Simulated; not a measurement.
## NaTaO3 (Pnma): band gap by G0W0 on LDA

Aim: the quasiparticle gap of NaTaO3 (Pnma), starting from LDA.

Method: LDA, then G0W0 on it, plane waves, PAW.

### Step 1. The starting structure

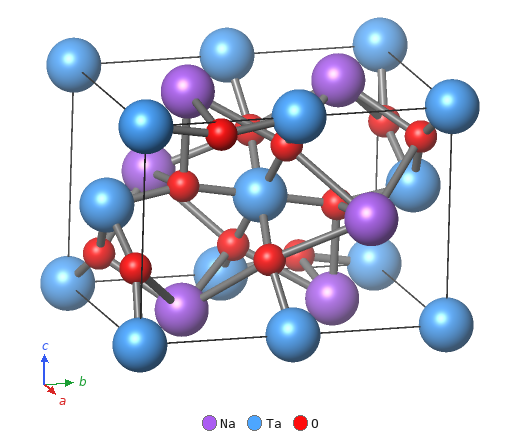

The cell as given, slightly off an axis (sodium purple, tantalum blue, oxygen red). Bonds to atoms that aren't drawn are left out. Some periodic images of atoms are drawn too.

The cell and positions come from the Crystallography Open Database and are kept as given unless a step says otherwise. Spin-orbit coupling is left out unless a step names it. The default PAW set here is soft_2. Its files were made with PBE.

### Step 2. Bands along the symmetry lines

Levels along a band path and on the mesh show where this functional puts the band edges.

This step: DFT, LDA, plane waves, PAW.

The input, input.yaml:

```yaml
crystal:
  lattice:
    - [5.5212, 0.0, 0.0]
    - [0.0, 7.789, 0.0]
    - [0.0, 0.0, 5.4768]
  atoms:
    - { symbol: Na, position: [0.518, 0.25, 0.0023] }
    - { symbol: Na, position: [0.482, 0.75, 0.9977] }
    - { symbol: Na, position: [0.982, 0.75, 0.5023] }
    - { symbol: Na, position: [0.018, 0.25, 0.4977] }
    - { symbol: Ta, position: [0.0, 0.0, 0.0] }
    - { symbol: Ta, position: [0.0, 0.5, 0.0] }
    - { symbol: Ta, position: [0.5, 0.0, 0.5] }
    - { symbol: Ta, position: [0.5, 0.5, 0.5] }
    - { symbol: O, position: [0.9899, 0.25, 0.9384] }
    - { symbol: O, position: [0.0101, 0.75, 0.0616] }
    - { symbol: O, position: [0.5101, 0.75, 0.4384] }
    - { symbol: O, position: [0.4899, 0.25, 0.5616] }
    - { symbol: O, position: [0.2845, 0.031, 0.2143] }
    - { symbol: O, position: [0.7155, 0.531, 0.7857] }
    - { symbol: O, position: [0.2155, 0.969, 0.7143] }
    - { symbol: O, position: [0.7845, 0.469, 0.2857] }
    - { symbol: O, position: [0.7155, 0.969, 0.7857] }
    - { symbol: O, position: [0.2845, 0.469, 0.2143] }
    - { symbol: O, position: [0.7845, 0.031, 0.2857] }
    - { symbol: O, position: [0.2155, 0.531, 0.7143] }
kpoints:
  mp_grid: { grid: [4, 4, 4] }
  band_path:
    path:
      - [[0.0, 0.0, 0.0], [0.5, 0.0, 0.0], [0.5, 0.5, 0.0], [0.0, 0.5, 0.0], [0.0, 0.0, 0.0], [0.0, 0.0, 0.5], [0.5, 0.0, 0.5], [0.5, 0.5, 0.5], [0.0, 0.5, 0.5], [0.0, 0.0, 0.5]]
      - [[0.5, 0.0, 0.0], [0.5, 0.0, 0.5]]
      - [[0.0, 0.5, 0.0], [0.0, 0.5, 0.5]]
      - [[0.5, 0.5, 0.0], [0.5, 0.5, 0.5]]
    npoints: 10
hamiltonian:
  xc: lda
scf:
  occupations: { method: fermi_dirac, width: 0.02 }
  n_extra_bands: 10
output:
  eigenvalues: true
```

Launch:

```console
dft run input.yaml --threads 24 --pin off --max-ram 82944MiB --backend cuda --events-out ev --progress --plain --runs-dir out --devices 1 --max-vram 78GiB
```

Numbers of over 12 decimals in the logs are rounded to 6 here.

The log of the run:

```text
scf.n_extra_bands = 10 over 80 filled bands (N_el = 160.0): the run solves 90 bands
GPUs: using 1 of 1 available (devices: 1).
Engine: dft, aarch64-unknown-linux-gnu
Pseudopotentials: kind: paw
Pseudopotential: Na, paw, valence charge 9, recommended cutoff 420 eV (normal), Na.paw
Pseudopotential: Ta, paw, valence charge 13, recommended cutoff 420 eV (normal), Ta.paw
Pseudopotential: O, paw, valence charge 6, recommended cutoff 420 eV (normal), O.paw
Functional definition: SPW92
  exchange = slater_x
  correlation = pw_c
device memory: the entry about to start is reckoned to put 6.0 GiB on a device that reports 182.5 GiB free (of which the cap on the GPU budget leaves the run 78.0 GiB)
GPU FFT provider: cuFFT
GPU libraries: cuBLAS 13.8.1, cuFFT 12.4.0, cuSOLVER 12.3.2
GPU matrix products: emulated (plane waves: as basis.precision tells), large ones in fixed point in workspaces of 1.00 GiB
Crystal: 20 atoms, lattice volume = 235.528 Å³
Basis set: ecut = 420 eV, 4555 PW (Γ)
Bands: 90, of which v1, the nominal top of the filled ones, is band 80 counted from 1 (79 counted from 0)
Symmetry: 8 space group operations
Space group: Pnma (ITA 62), of the structure as read, at distance tolerance 6.2e-5 Å
k-points: 27 of 64
Non-local potential: Na, projectors of the file, l = 0: 3, l = 1: 2, l = 2: 1
Non-local potential: Ta, projectors of the file, l = 0: 3, l = 1: 2, l = 2: 2, l = 3: 1
Non-local potential: O, projectors of the file, l = 0: 2, l = 1: 2, l = 2: 1
PAW form: soft (Blöchl's): semilocal exchange-correlation on the pseudo side does not see the compensation charge
PAW frozen core: Na, regenerated for the run's functional, and the local potential with it (the file was generated under x = pbe(κ = 0.804, μ = 0.219515), c = pbe(β = 0.066725))
PAW frozen core: Ta, regenerated for the run's functional, and the local potential with it (the file was generated under x = pbe(κ = 0.804, μ = 0.219515), c = pbe(β = 0.066725))
PAW frozen core: O, regenerated for the run's functional, and the local potential with it (the file was generated under x = pbe(κ = 0.804, μ = 0.219515), c = pbe(β = 0.066725))
PAW one-centre angular grid: Na, 110 points (default); XC on 64 Gauss nodes
PAW one-centre angular grid: Ta, 590 points (default); XC on 64 Gauss nodes
PAW one-centre angular grid: O, 110 points (default); XC on 64 Gauss nodes
Initial density: superposition of atomic densities (neutral atoms: chi_scale 0, normalization atom), corrected by the library's trained network
Initial wavefunctions: pseudopotential atomic-orbital guess
GPU buffer pool allocated for 86400 grid points (all kernels)
GPU transforms: local potential and band sums: pruned to the plane-wave sphere, on 40×54×40
Functional: x = slater, c = lda
SCF iter   1: F=—  HF=-51284.306428 eV  |F-HF|=—  |Δ(HF+E_count)|=         —  Δρ=2.08e-2  dr2=9.57e-1  ethr=1.77e-3  ⟨swp⟩=6.0  Hψ=9741  notcnv=0
preconditioner: auto → Resta (q_TF=auto, 2.558 Å⁻¹)  ε∞=4.9  [insulator: Δε(μ)=2.254 eV  Ē_g=13.348 eV  σ=0.020 eV  W_gap=1.00  n_scr=62 (ndim 8)  ℏωp=26.5 eV  f_vac=0.021  D(μ)=0.00/eV (n_scr^D=0)  ε∞_Penn≈4.9]
SCF iter   2: F=—  HF=-51284.082428 eV  |F-HF|=—  |Δ(HF+E_count)|=   2.24e-1  Δρ=6.49e-3  dr2=4.70e-2  ethr=5.98e-4  ⟨swp⟩=2.3  Hψ=4251  notcnv=0
SCF iter   3: F=—  HF=-51284.070470 eV  |F-HF|=—  |Δ(HF+E_count)|=   1.20e-2  Δρ=2.28e-3  dr2=7.10e-3  ethr=2.94e-5  ⟨swp⟩=2.1  Hψ=3908  notcnv=0
SCF iter   4: F=—  HF=-51284.067936 eV  |F-HF|=—  |Δ(HF+E_count)|=   2.53e-3  Δρ=5.11e-4  dr2=5.60e-4  ethr=4.44e-6  ⟨swp⟩=2.0  Hψ=3893  notcnv=0
SCF iter   5: F=—  HF=-51284.068381 eV  |F-HF|=—  |Δ(HF+E_count)|=   4.46e-4  Δρ=1.08e-4  dr2=3.80e-5  ethr=3.50e-7  ⟨swp⟩=2.5  Hψ=4534  notcnv=0
SCF iter   6: F=—  HF=-51284.068300 eV  |F-HF|=—  |Δ(HF+E_count)|=   8.17e-5  Δρ=5.52e-5  dr2=6.33e-6  ethr=2.38e-8  ⟨swp⟩=2.0  Hψ=3360  notcnv=0
SCF iter   7: F=—  HF=-51284.068298 eV  |F-HF|=—  |Δ(HF+E_count)|=   1.28e-6  Δρ=2.38e-5  dr2=1.17e-6  ethr=3.95e-9  ⟨swp⟩=2.0  Hψ=3726  notcnv=0
SCF iter   8: F=-51284.068298 eV  HF=-51284.068298 eV  |F-HF|=3.87e-8  |Δ(HF+E_count)|=   2.50e-7  Δρ=5.48e-6  dr2=6.55e-8  ethr=6.25e-11  ⟨swp⟩=2.6  Hψ=7105  notcnv=0
SCF 1 converged in 8 iterations: F = -51284.068298 eV  dr2 = 6.55e-8
  greatest PAW one-centre occupation: 1.000 electrons in one spin orbital (limit 2), on the Ta atom at site 7 (counted from 0), in its partial waves of l = 0
device memory: the entry about to start is reckoned to put 23.8 GiB on a device that reports 182.4 GiB free (of which the cap on the GPU budget leaves the run 78.0 GiB)
NSCF: frozen V_eff on 124 k-points, pencils in batches of 32, up to order 396
SCF converged after 8 iterations
Free energy (F): -51284.068298 eV
Harris-Foulkes:  -51284.068298 eV  (|F-HF|=3.87e-8)
Internal energy: -51284.068298 eV  (E = F + TS)
E sigma→0 (E₀):  -51284.068298 eV
Fermi energy:    8.808134 eV
--- Per-component energies (eV) ---
  E_band       = -1602.102926
  E_kinetic    = 4030.230370
  E_local      = -11554.257884  (includes V_loc(G=0)·N_el)
  E_nonlocal   = 1144.877659
  E_hartree    = 3992.351232
  E_xc         = -1887.890179
  E_vxc        = -2130.896490  (∫ρ·V_xc dr)
  E_paw        = -35341.456006  (= ΣΔE_a)
  E_vpaw       = -1076.782217  (= ΣTr[D̂ρ^β])
  E_aug_tail   = 0.029808  (compensation charges beyond the density's cutoff)
  E_ewald      = -11670.715527
  E_core_change = 2.762229  (= ΣΔE_core)
  E_smearing   = -0.000000  (= −TS)
  E_closure    = 0.000000  (closes the sum)
  Σ components = -51284.068298   (vs F -51284.068298, Δ=0.00e0)
--- Band table (eV; the first three rows and the last of 27) ---
  k-point 0: bands = [... 76 lower, 7.3158, 7.3738, 7.4426, 7.5119, 10.1026, 10.1028, 10.1904, 10.2655, ... 6 higher]
  k-point 1: bands = [... 76 lower, 7.2866, 7.3283, 7.3639, 7.4688, 10.5679, 10.6127, 10.9265, 10.9945, ... 6 higher]
  k-point 2: bands = [... 76 lower, 7.0386, 7.0386, 7.1944, 7.1944, 11.5508, 11.5508, 11.5778, 11.5778, ... 6 higher]
  k-point 26: bands = [... 76 lower, 7.0919, 7.0919, 7.0919, 7.0919, 11.5557, 11.5557, 11.5557, 11.5557, ... 6 higher]
```

The job ended after 2.3 s (1 × NVIDIA GB200 (shared by 2 runs) with 24 threads of Arm Neoverse V2, shared host; peak memory 1.1 GiB).

Reading the cycles: dr2 is the Hartree energy of the density residual (eV), the measure of convergence; HF is the Harris–Foulkes estimate of the energy, which meets the free energy F at convergence.

This step gave:

```yaml
filled_bands: 80
gap: 2.591 eV
valence_top_at: Γ
conduction_bottom_at: Γ
least_direct_gap: 2.591 eV
```

Over mesh and path the gap is 2.591 eV, direct, at k = Γ.

The electronic bands at the labelled points (eV, zero at the top of the highest nominally filled band):

```csv
point,band 77,band 78,band 79,band 80,band 81,band 82,band 83,band 84
Γ,-0.20,-0.14,-0.07,0.00,2.59,2.59,2.68,2.75
X,-0.45,-0.45,-0.42,-0.42,3.98,3.98,4.13,4.13
S,-0.44,-0.44,-0.44,-0.44,4.63,4.63,4.63,4.63
Y,-0.42,-0.42,-0.08,-0.08,2.70,2.70,3.96,3.96
Γ,-0.20,-0.14,-0.07,0.00,2.59,2.59,2.68,2.75
Z,-0.47,-0.47,-0.32,-0.32,4.04,4.04,4.07,4.07
U,-0.56,-0.56,-0.04,-0.04,2.67,2.67,4.86,4.86
R,-0.42,-0.42,-0.42,-0.42,4.04,4.04,4.04,4.04
T,-0.39,-0.39,-0.35,-0.35,4.66,4.66,4.66,4.66
Z,-0.47,-0.47,-0.32,-0.32,4.04,4.04,4.07,4.07
jump to X,-0.45,-0.45,-0.42,-0.42,3.98,3.98,4.13,4.13
U,-0.56,-0.56,-0.04,-0.04,2.67,2.67,4.86,4.86
jump to Y,-0.42,-0.42,-0.08,-0.08,2.70,2.70,3.96,3.96
T,-0.39,-0.39,-0.35,-0.35,4.66,4.66,4.66,4.66
jump to S,-0.44,-0.44,-0.44,-0.44,4.63,4.63,4.63,4.63
R,-0.42,-0.42,-0.42,-0.42,4.04,4.04,4.04,4.04
```

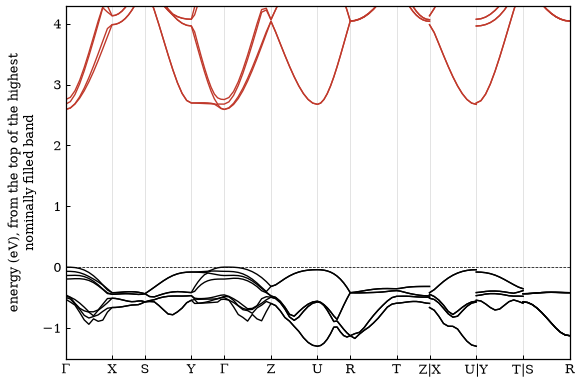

Electronic bands along the path; lines of filled and empty bands in two colours.

### Step 3. G0W0 on the 2×2×2 mesh

G0W0 replaces the xc potential by a self-energy built once from the orbitals of the start. Levels are corrected in the window of bands that the input names, at points of the mesh.

This step: G0W0 on LDA, plane waves, PAW.

input.yaml, the sections that differ from step 2:

```yaml
kpoints:
  mp_grid: { grid: [2, 2, 2] }
scf:
  occupations: { method: fixed }
gw:
  n_empty_bands: 982
  ecut_chi: 150.0
  qp_bands: [v4, c4]
  qp_kpoints: band_edges
  screening: { model: contour_deformation }
# crystal, hamiltonian: as in step 2
# output: removed
```

The log of the run:

```text
GPUs: using 1 of 1 available (devices: 1).
[...]
Crystal: 20 atoms, lattice volume = 235.528 Å³
Basis set: ecut = 420 eV, 4555 PW (Γ)
Bands: 100, of which v1, the nominal top of the filled ones, is band 80 counted from 1 (79 counted from 0)
Symmetry: 8 space group operations
[...]
k-points: 8
[...]
SCF iter   1: F=—  HF=-51284.005589 eV  |F-HF|=—  |Δ(HF+E_count)|=         —  Δρ=1.86e-2  dr2=7.44e-1  ethr=1.77e-3  ⟨swp⟩=4.6  Hψ=2744  notcnv=0  defer=134
[...]
SCF iter   8: F=-51283.810646 eV  HF=-51283.810646 eV  |F-HF|=6.48e-9  |Δ(HF+E_count)|=   2.28e-7  Δρ=2.21e-6  dr2=1.58e-8  ethr=6.25e-11  ⟨swp⟩=10.9  Hψ=3271  notcnv=0
SCF 1 converged in 8 iterations: F = -51283.810646 eV  dr2 = 1.58e-8
[...]
NSCF: frozen V_eff on 8 k-points
[...]
SCF converged after 8 iterations
[...]
0    84     10.2408   -12.9687    -4.9935   -19.0141  0.7855    11.3112    11.2927  root
     1    77      7.0684   -25.6056     4.6542   -20.4601  0.7219     6.5719     6.5770  root
     1    78      7.0684   -25.6056     4.6542   -20.4601  0.7219     6.5719     6.5770  root
     1    79      7.2104   -25.5550     4.5740   -20.5261  0.7229     6.7514     6.7556  root
     1    80      7.2104   -25.5550     4.5740   -20.5261  0.7229     6.7514     6.7556  root
     1    81     11.5365   -14.5195    -4.7519   -20.3236  0.7671    12.6104    12.5887  root
     1    82     11.5365   -14.5195    -4.7519   -20.3236  0.7671    12.6104    12.5887  root
     1    83     11.5655   -14.6885    -4.6886   -20.4261  0.7656    12.6359    12.6145  root
     1    84     11.5655   -14.6885    -4.6886   -20.4261  0.7656    12.6359    12.6145  root
     2    77      7.1071   -25.4153     4.5467   -20.4118  0.7227     6.6460     6.6502  root
     2    78      7.1071   -25.4153     4.5467   -20.4118  0.7227     6.6460     6.6502  root
     2    79      7.4640   -25.9292     4.6408   -20.8319  0.7243     7.0034     7.0075  root
     2    80      7.4640   -25.9292     4.6408   -20.8319  0.7243     7.0034     7.0075  root
     2    81     10.1837   -12.8632    -4.9979   -18.9125  0.7852    11.2537    11.2350  root
     2    82     10.1837   -12.8632    -4.9979   -18.9125  0.7852    11.2537    11.2350  root
     2    83     11.4555   -14.3898    -4.7003   -20.1301  0.7676    12.5170    12.4955  root
     2    84     11.4555   -14.3898    -4.7003   -20.1301  0.7676    12.5170    12.4955  root
     3    77      7.1510   -25.7144     4.6372   -20.6011  0.7223     6.6703     6.6750  root
     3    78      7.1510   -25.7144     4.6372   -20.6011  0.7223     6.6703     6.6750  root
     3    79      7.1749   -25.6198     4.5714   -20.5909  0.7227     6.7132     6.7174  root
     3    80      7.1749   -25.6198     4.5714   -20.5909  0.7227     6.7132     6.7174  root
     3    81     12.1552   -13.5876    -5.1609   -19.8205  0.7648    13.2506    13.2271  root
     3    82     12.1552   -13.5876    -5.1609   -19.8205  0.7648    13.2506    13.2271  root
     3    83     12.1572   -13.5973    -5.1624   -19.8323  0.7647    13.2532    13.2298  root
     3    84     12.1572   -13.5973    -5.1624   -19.8323  0.7647    13.2532    13.2298  root
     4    77      7.0832   -25.5622     4.6092   -20.4872  0.7227     6.6130     6.6175  root
     4    78      7.0832   -25.5622     4.6092   -20.4872  0.7227     6.6130     6.6175  root
     4    79      7.1106   -25.4753     4.5846   -20.4252  0.7223     6.6406     6.6450  root
     4    80      7.1106   -25.4753     4.5846   -20.4252  0.7223     6.6406     6.6450  root
     4    81     11.4821   -14.4981    -4.7059   -20.2465  0.7675    12.5454    12.5246  root
     4    82     11.4821   -14.4981    -4.7059   -20.2465  0.7675    12.5454    12.5246  root
     4    83     11.6283   -14.6849    -4.7584   -20.5048  0.7650    12.7117    12.6897  root
     4    84     11.6283   -14.6849    -4.7584   -20.5048  0.7650    12.7117    12.6897  root
     5    77      6.9664   -26.4588     4.4983   -21.4885  0.7322     6.4902     6.4945  root
     5    78      6.9664   -26.4588     4.4983   -21.4885  0.7322     6.4902     6.4945  root
     5    79      7.4841   -25.8787     4.5658   -20.8867  0.7248     7.0544     7.0579  root
     5    80      7.4841   -25.8787     4.5658   -20.8867  0.7248     7.0544     7.0579  root
     5    81     10.1640   -13.0472    -4.8616   -18.9330  0.7887    11.2047    11.1883  root
     5    82     10.1640   -13.0472    -4.8616   -18.9330  0.7887    11.2047    11.1883  root
     5    83     12.3593   -15.2117    -4.9122   -21.2355  0.7527    13.4967    13.4708  root
[...]
6    81     12.1251   -13.4893    -5.1442   -19.6974  0.7657    13.2120    13.1890  root
     6    82     12.1251   -13.4893    -5.1442   -19.6974  0.7657    13.2120    13.1890  root
     6    83     12.1251   -13.4893    -5.1442   -19.6974  0.7657    13.2120    13.1890  root
     6    84     12.1251   -13.4893    -5.1442   -19.6974  0.7657    13.2120    13.1890  root
     7    77      7.1045   -25.4871     4.5747   -20.4530  0.7228     6.6408     6.6451  root
     7    78      7.1045   -25.4871     4.5747   -20.4530  0.7228     6.6408     6.6451  root
     7    79      7.1045   -25.4871     4.5747   -20.4530  0.7228     6.6408     6.6451  root
     7    80      7.1045   -25.4871     4.5747   -20.4530  0.7228     6.6408     6.6451  root
     7    81     11.5375   -14.6029    -4.7433   -20.3941  0.7655    12.6077    12.5853  root
     7    82     11.5375   -14.6029    -4.7433   -20.3941  0.7655    12.6077    12.5853  root
     7    83     11.5375   -14.6029    -4.7433   -20.3941  0.7655    12.6077    12.5853  root
     7    84     11.5375   -14.6029    -4.7433   -20.3941  0.7655    12.6077    12.5853  root
```

It took 14 s on 1 × NVIDIA GB200 (shared by 2 runs) with 24 threads; peak memory 3 GiB; 42 s of CPU time.

This step gave:

```
bands summed                                    : 1062
RPA ε∞ on this mesh (eigenvalues)               : 5.620, 6.143, 6.425
plane waves in the screening matrix             : 999
q-points in the mesh                            : 8
G0W0 gap over the corrected points              : 3.987 eV
k of the valence top                            : 0, 0, 0
k of the conduction bottom                      : 0, 0, 0
starting gap on the mesh                        : 2.554 eV
Z at the valence top                            : 0.7251
Z at the conduction bottom                      : 0.7880
least direct G0W0 gap over the corrected points : 3.987 eV
```

Over all 8 irreducible mesh points the G0W0 gap is 3.987 eV, direct, at k = Γ. The LDA gap of this run on the mesh is 2.554 eV. The two states that bound the G0W0 gap lie that far apart at the start, so the correction of the gap is 3.987 − 2.554 = +1.433 eV. The start of this run differs from the step before in mesh (4×4×4 and 2×2×2).

Labels follow the order of the start: v1 is the top filled band, c1 the lowest empty one; levels that stay degenerate share a row, the window can cut a multiplet, doubted levels are not marked in this list, bands outside the window were not corrected, and the list may be a part of the corrected levels. The levels before and after the correction (eV, zero at the valence-band top of each column):

```csv
,conduction bottom,valence top
Kohn-Sham,2.55,0.00
G0W0,3.99,0.00
```

```csv
,level,occupation,energy (eV)
Kohn-Sham,Γ v4,2,-0.192
Kohn-Sham,Γ v3,2,-0.120
Kohn-Sham,Γ v2,2,-0.056
Kohn-Sham,Γ v1,2,0.000
Kohn-Sham,Γ c1,0,2.554
Kohn-Sham,Γ c2,0,2.555
Kohn-Sham,Γ c3,0,2.640
Kohn-Sham,Γ c4,0,2.714
G0W0,Γ v4,2,-0.205
G0W0,Γ v3,2,-0.148
G0W0,Γ v2,2,-0.080
G0W0,Γ v1,2,0.000
G0W0,Γ c1,0,3.993
G0W0,Γ c2,0,3.987
G0W0,Γ c3,0,4.105
G0W0,Γ c4,0,4.189
```

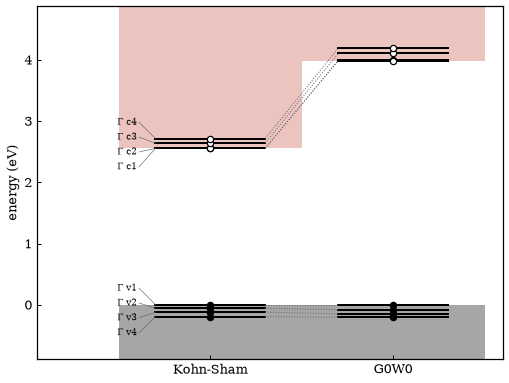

Levels before and after the correction. Shaded: valence and conduction bands. Filled marks are occupied levels, open marks empty ones.

The parts of the quasiparticle energy for the two states that bound the G0W0 gap, in eV on the run's own scale (QP = start + Σx + Σc − Vxc, with Σc at the quasiparticle energy):

```csv
edge,k,band,start,Σx,Σc,Vxc,Z,QP
valence top,Γ,80,7.527,−25.841,4.541,−20.877,0.725,7.103
conduction bottom,Γ,82,10.081,−13.020,−4.772,−18.801,0.788,11.090
```

[end of part 1 of 2]

[Paths, hosts, dates, memory and timing lines, banners, echoed tables and standing remarks are left out of the program output.]

[Logs are printed without paths, hosts, clocks, repeated set-up lines and the standing remarks that a program may print on its own settings, such as how far it seeks lower states.]

[Runs of the session that timed out or met a known fault of the program may be left out.]

[Cells called generated may have been cut or substituted from an entry of the Crystallography Open Database or the Materials Project.]

[Hosts, paths, dates, database ids (printed as entryN), source tags and the programs' standing remarks are cut or masked in the printed files.]

[Where an RPA ε∞ is given, it is that of the G0W0 mesh and is not shown converged in it. Names of k-points follow the symmetry that the program found, which can be lower than the space group named. Band edges on a path are those of the sampled points; other points can move an edge, and change direct to indirect where valleys lie close.]

[Hybrid gaps are those of their k-mesh and are not shown converged in it.]
